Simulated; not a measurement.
# The self-interstitial In_i (4-fold void) in In2O3 (R-3c) at charge +1, part 2 of 2

Wanted: the geometry of In_i (4-fold void) at charge +1 in In2O3 (R-3c), and the states that it brings. We take a cell of 80 host atoms with 1 In put in.

Plane-wave PAW DFT, r2SCAN; relaxation and single points of a defect supercell at fixed charge in a uniform background.

So far: Starting point; Geometry, r2SCAN.

## (3) Levels and charges at this geometry

Level of this step: plane-wave PAW DFT, r2SCAN; single point of a charged defect supercell on the structure relaxed with r2SCAN; PAW set soft_1.

The relaxed structure is kept and the sampling changed to a 2×2×2 shifted mesh. This run also reports how far each state near the gap is spread.

The sampling is now a 2×2×2 shifted mesh.

The input, qp1.point/input.yaml:

```yaml
crystal:
  checkpoint: "../qp1.relax.run"
  host: checkpoint
total_charge: 1
basis:
  ecutwfc: 500
  xc_grid: 2
hamiltonian:
  xc: r2scan
  pseudopotentials: { kind: paw, paw: { folder: soft_1 } }
kpoints:
  mp_grid: { grid: [2, 2, 2], shift: [0.5, 0.5, 0.5] }
scf:
  occupations: { method: fermi_dirac, width: 0.01 }
  max_iter: 100
output:
  forces: true
  eigenvalues: true
  charged_corrections:
    epsilon: [5.22, 5.22, 4.98]
    static_epsilon: [12.14, 12.14, 15.15]
    defect_position: [0.232823, 0.310221, 0.176441]
  eigenstates: { localisation: true }
  populations: true
  band_densities: [{ bands: [v1, v1] }, { bands: [c1, c1] }]
  write_density: true
  write_potential: true
  volumetric_format: npy
checkpoint:
  read: "../qp1.relax.run"
  write: "../qp1.point.run"
  compress: false
  write_wavefunctions: false
  write_every: 100000
```

On the command line:

```console
$ dft run input.yaml --threads 4 --pin off --max-ram 15073MiB --backend cpu --events-out ev --progress --plain --runs-dir out
```

Numbers of over 12 decimals in the logs are rounded to 6 here.

What it wrote:

```text
[...]
crystal.checkpoint: the structure is that of <dir>, a `relax` run, at its step 8: its result, under r2scan at a charge of 1 e; 81 atoms read, 0 with a starting moment; crystal.structure_sha256 for this input is
[...]
Crystal: 81 atoms, lattice volume = 1020.616 Å³
Basis set: ecut = 500 eV, 25859 PW (Γ), exchange–correlation on 180×180×180 points (8 copies of the dense FFT grid, shifted against one another)
Bands: 439, of which v1, the nominal top of the filled ones, is band 358 counted from 1 (357 counted from 0)
Symmetry: 1 space group operations
[...]
k-points: 4 of 8 (time reversal used)
[...]
SCF iter   7: F=-212513.249714 eV  HF=-212513.249714 eV  |F-HF|=1.10e-8  |Δ(HF+E_count)|=   7.83e-9  Δρ=1.88e-6  dr2=3.01e-8  dr2_τ=3.37e-9  ethr=1.40e-11  ⟨swp⟩=12.2  Hψ=11236  notcnv=0
SCF 1 converged in 7 iterations: F = -212513.249714 eV  dr2 = 3.01e-8
[...]
SCF converged after 7 iterations
Free energy (F): -212513.249714 eV
[...]
Internal energy: -212513.249714 eV  (E = F + TS)
E sigma→0 (E₀):  -212513.249714 eV
Fermi energy:    12.203818 eV
[...]
--- Forces (eV/Å), atoms counted from 1 ---
  atom   1  In    -0.00014140    -0.00072028    -0.03577399
  atom   2  In    -0.00038194     0.00182916    -0.01611006
  atom   3  In    -0.00181042     0.00147586     0.03608184
  [... 1 atom left out ...]
  atom   5  O     -0.08019843    -0.02155371    -0.01988664
  atom   6  O      0.02031079     0.08052458    -0.01635511
  atom   7  O      0.06083527    -0.05800357    -0.02019584
  atom   8  O      0.08203611     0.02110968     0.02079042
  atom   9  O     -0.06359475     0.05804210     0.01752101
  atom  10  O     -0.02240902    -0.08371340     0.02050193
  [... 1 atom left out ...]
  atom  12  In    -0.00389318    -0.05677269    -0.00535916
  [... 11 atoms left out ...]
  atom  24  In     0.04790979    -0.03280019     0.00498960
  [... 56 atoms left out ...]
  atom  81  In     0.00199901    -0.00265447     0.00027966
  max |Σ_I F_I| component: 2.64e-4 eV/Å
[...]
F Makov-Payne    = n/a  (the rows are of the electrons' constant alone; dft place-levels tells what screens the charge)
[...]
--- Band table (eV) ---
[...]
[... further k-points left out ...]
--- Löwdin populations: 81 sites ---
  site symbol       q [e]
     0     In     11.7913
     1     In     11.7562
     2     In     11.7914
  [... 1 atom left out ...]
     4      O      6.7734
     5      O      6.7734
     6      O      6.7734
     7      O      6.7734
     8      O      6.7734
     9      O      6.7734
  [... 1 atom left out ...]
    11     In     11.7631
  [... 11 atoms left out ...]
    23     In     11.7631
  [... 56 atoms left out ...]
    80     In     11.8265
  spilling = 0.003663 (of n_electrons = 716.000000)
--- Band densities, each state counted as filled ---
  window                                       electrons  max residual (eV)  cut levels
  bands: [v1, v1]                               2.000000             1.5e-9           0
  bands: [c1, c1]                               2.000000             1.2e-4           0
```

Run time: 4.3 min. Hardware: 4 threads of Arm Neoverse V2, shared host; peak memory 9.6 GiB; 17 min of CPU time.

The column dr2 measures how far the density is from self-consistency, as an energy; F and HF (Harris–Foulkes) agree once it is small.

Under r2SCAN at a 2×2×2 shifted mesh the largest force component on this structure is 0.08 eV/Å.

From eigenstates.tsv, first k-point; energies on the run's zero. The participation number counts the atoms that a state is spread over, of 81; bands count from 0.

```
spin  band  energy (eV)  occupation  participation  largest share on  share
both   352        8.753        2.00           34.0               O35   0.06
both   353        8.753        2.00           33.9               O70   0.06
both   354        8.782        2.00           42.1               O75   0.04
both   355        8.826        2.00           27.9               O47   0.08
both   356        8.826        2.00           27.9               O18   0.08
both   357       10.909        2.00           80.3               In2   0.01
both   358       12.747        0.00           79.0               In2   0.02
both   359       13.836        0.00           49.2              In81   0.05
both   360       14.074        0.00           54.1              In24   0.05
both   361       14.074        0.00           54.2              In44   0.04
both   362       14.216        0.00           56.1               In3   0.05
```

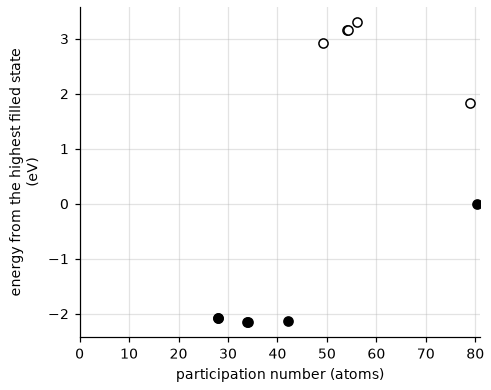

States next to the filling edge at the first k-point: energy against spread. Filled marks are occupied, open marks empty.

Under r2SCAN at the first k-point of a 2×2×2 shifted mesh, the highest filled state is spread over 80 of 81 atoms, and the lowest empty one, 1.84 eV above it, is spread over 79 of 81 atoms.

Valence electrons by atom (Löwdin), nearest atoms first, with the excess over far atoms of the same element, which can also hold differences between inequivalent host sites (the log counts sites from 0):

```
atom  distance from the centre (Å)  electrons  excess
In81                          0.79     11.827   0.074
  O5                          1.79      6.773  -0.005
  O6                          1.84      6.773  -0.005
  O9                          1.86      6.773  -0.005
 In3                          2.47     11.791   0.039
In24                          2.60     11.763   0.011
  O7                          2.68      6.773  -0.005
 O10                          2.70      6.773  -0.005
```

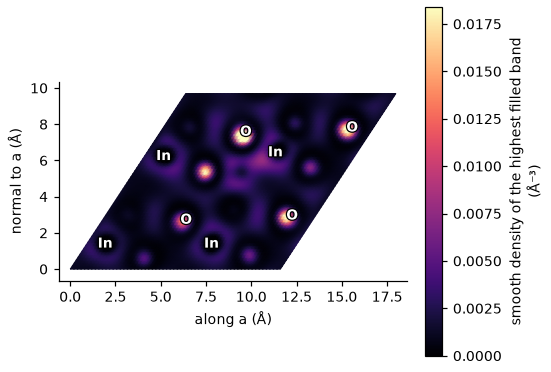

Smooth density of the highest filled band in the ac plane at fractional y = 0.310, through the centre, with atoms of In and O within 0.45 Å of it.

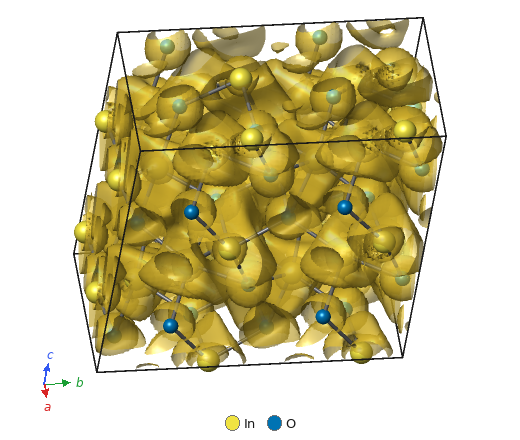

Surface of smooth density of the highest filled band = 0.0017 Å⁻³, which holds about 70 % of the integral of its size.

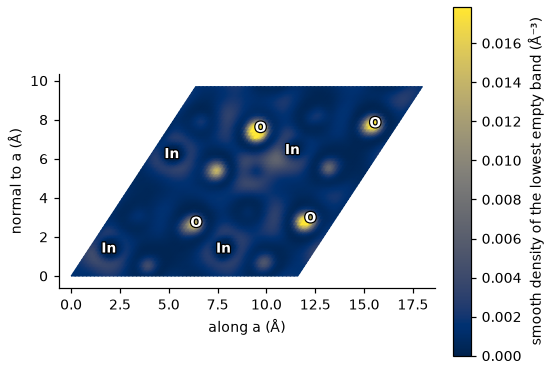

Smooth density of the lowest empty band in the ac plane at fractional y = 0.310, through the centre, with atoms of In and O within 0.45 Å of it.

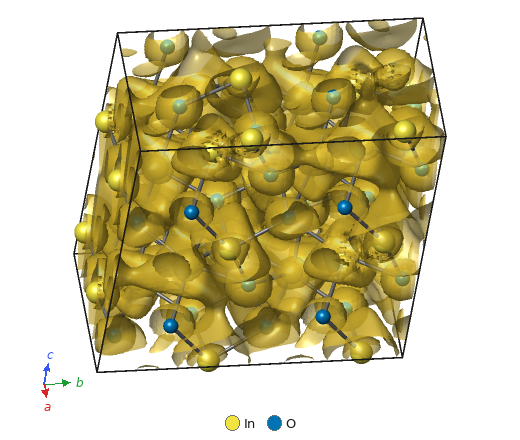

Surface of smooth density of the lowest empty band = 0.0017 Å⁻³, which holds about 70 % of the integral of its size.

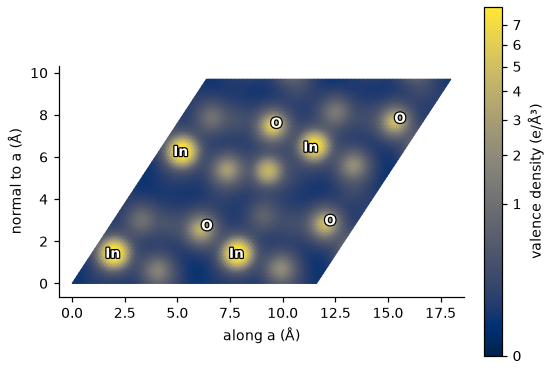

Valence density in the ac plane at fractional y = 0.310, through the centre, with atoms of In and O within 0.45 Å of it. It is the smooth field of the valence electrons, not physical close to the nuclei. The colour scale is stretched toward low values.

## (4) What came out

* charge: +1
* total moment: none, the run has no spin polarisation
* energy gained in the first finished relaxation of this state as set up: 14.97 eV, from the start as set up
* largest displacement from the places given at the start: 0.79 Å
* neighbours of In81: O 2.17, O 2.17, O 2.17, O 2.17, O 2.17, O 2.17 Å
* highest filled state at the first k-point: spread over 80 of 81 atoms
* lowest empty state at the first k-point: 1.84 eV above it, spread over 79 of 81 atoms

**Reading.** At charge +1 the cell relaxes by 14.97 eV from its start (a figure that depends in part on that start) in its first finished relaxation; after the last one (r2SCAN) atoms stand up to 0.79 Å from the places given at the start; at the first k-point the highest filled state is spread over 80 of 81 atoms and the lowest empty one lies 1.84 eV above it. The energy fell by 14.971 eV from the randomly displaced start; against the sites as typed, In81 ends farthest off, by 0.79 Å, once the mean shift is taken out. In81 ends 0.79 Å from where it was put, so the defect's name tells the start alone. What this leaves open: r2SCAN makes the gap too small and tends to spread out bound carriers; spin–orbit coupling, which can matter with heavy atoms, is left out.

[Logs are printed without paths, hosts, clocks, repeated set-up lines and the standing remarks that a program may print on its own settings, such as how far it seeks lower states.]

[Hosts, paths, dates, database ids (printed as entryN), source tags and the programs' standing remarks are cut or masked in the printed files.]

[A defect's name tells the site on which it was built; relaxed atoms can leave that site.]

[For some hosts the program warned that the k-mesh of the response run may be too coarse for force constants and the static dielectric constant; such warnings are not shown here.]
